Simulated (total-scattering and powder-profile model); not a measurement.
# G(r) of CoPO₄ with X-rays and with neutrons

CoPO₄ in the orthorhombic space group Pca2₁; a = 10.465 Å, b = 5.229 Å and c = 13.472 Å (computed by DFT). Both functions were computed from this structure, cut at Q = 25 Å⁻¹.

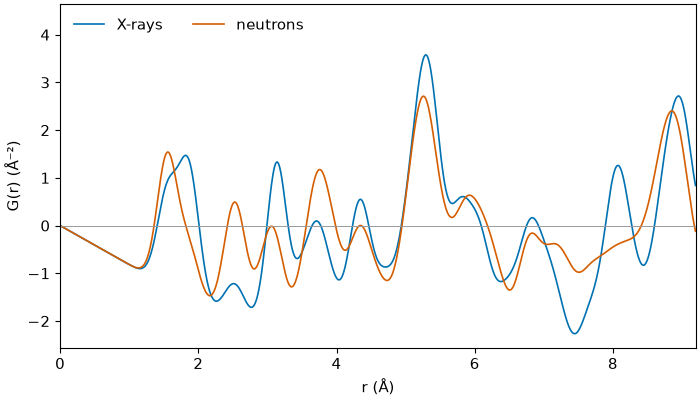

Every pair of atoms contributes at the same distance to both curves, but not with the same weight, since it counts by the product of what both atoms scatter. Co–Co pairs, nearest at 4.32 Å, have a weight of 4.79 with X-rays and 0.23 with neutrons (1 would be a pair of average scatterers). X-rays weigh atoms by their electrons (Co 27, P 15 and O 8), neutrons by nuclear scattering lengths (Co 2.5 fm, P 5.1 fm and O 5.8 fm). The structure is taken as given: this run doesn't tell whether it is the form that the compound takes at room conditions.
